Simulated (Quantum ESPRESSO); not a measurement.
# Zone-centre vibrations of BaAlSiH

BaAlSiH, trigonal, space group P3m1 (No. 156), with a = 4.269 Å and c = 5.021 Å. Zone-centre modes computed with LDA in Quantum ESPRESSO (a plane-wave cutoff of 844 eV and 6 × 6 × 4 k-points). Each line is drawn with a width of 8 cm⁻¹, chosen for the plot; the lines are those of transverse modes, and the longitudinal ones of polar modes lie higher.

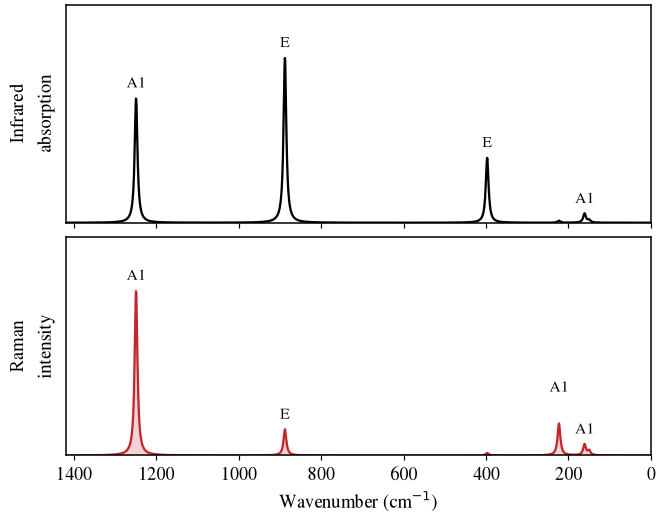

**At which wavenumber is the strongest infrared line?** 887.5 cm⁻¹.

**How many lines does the infrared spectrum show, counting those above 3 % of the strongest?** Four, although there are 9 optical modes at the zone centre.

**Is there a mode that shows in both spectra, and what does that say about the crystal?** Yes, at 150, 161, 223 and 397 cm⁻¹, so the crystal has no centre of inversion.

| frequency (cm⁻¹) | modes | symmetry | infrared (strongest = 100) | Raman (strongest = 100) |
| --- | --- | --- | --- | --- |
| 149.8 | 2 | E | 1.5 | 2.7 |
| 160.9 | 1 | A1 | 5.6 | 6.6 |
| 223.0 | 1 | A1 | 1.2 | 19 |
| 397.0 | 2 | E | 40 | 1.5 |
| 887.5 | 2 | E | 100 | 16 |
| 1248.5 | 1 | A1 | 76 | 100 |

Whether BaAlSiH takes this structure at room conditions isn't tested here.

Measured cost of this study's runs, whether or not they are used above (LDA, BaAlSiH, 4 atoms, k-mesh 6×6×4, cutoff 62 Ry), on shared hosts:

| program | run | hardware | wall time |
| --- | --- | --- | --- |
| Quantum ESPRESSO's pw.x | SCF | 8 MPI ranks of Arm Neoverse V2 | 4.7 s |
| Quantum ESPRESSO's ph.x | phonons by linear response | 8 MPI ranks of Arm Neoverse V2 | 4.7 min |
| Quantum ESPRESSO's dynmat.x | zone-centre modes, IR and Raman | 1 thread of Arm Neoverse V2 | 0.47 s |

Each time is that of one step. Some steps read the files of earlier runs, which need not all be listed here.

[This study's Quantum ESPRESSO runs used a patched development version (8.0dev).]
